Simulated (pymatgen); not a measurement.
# Site occupancy in a powder pattern: P for V in VIr

VIr, orthorhombic, space group Cmmm (No. 65), a = 5.791 Å, b = 6.756 Å and c = 2.796 Å. Kinematic patterns for neutrons of 2.0775 Å, with 50 % of the V atoms replaced at random by P. Each pattern is scaled to its strongest line.

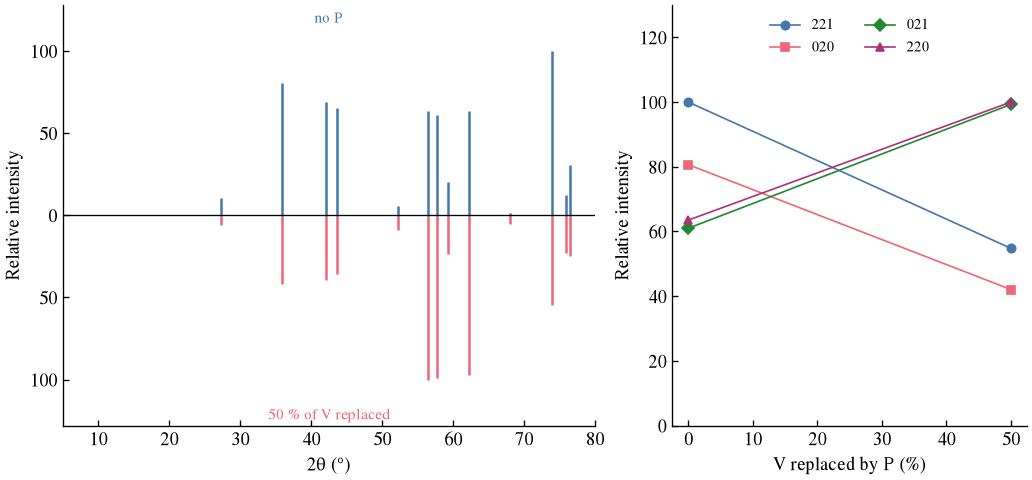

(221) at 73.89° changes most, from 100 % of the strongest line to 55 %. For neutrons V has a scattering length of −0.4 fm and P one of 5.1 fm, so the site's average goes to 2.4 fm. The cell was kept fixed, so the lines stay where they are; in a real solid solution the lattice constants would change too and shift them.

Unless a measurement is named, the values are calculated.

What the underlying runs cost (pymatgen, neutron powder pattern, VIr): 2 runs, 1.4 s each, on 1 thread of Arm Neoverse V2, shared host.
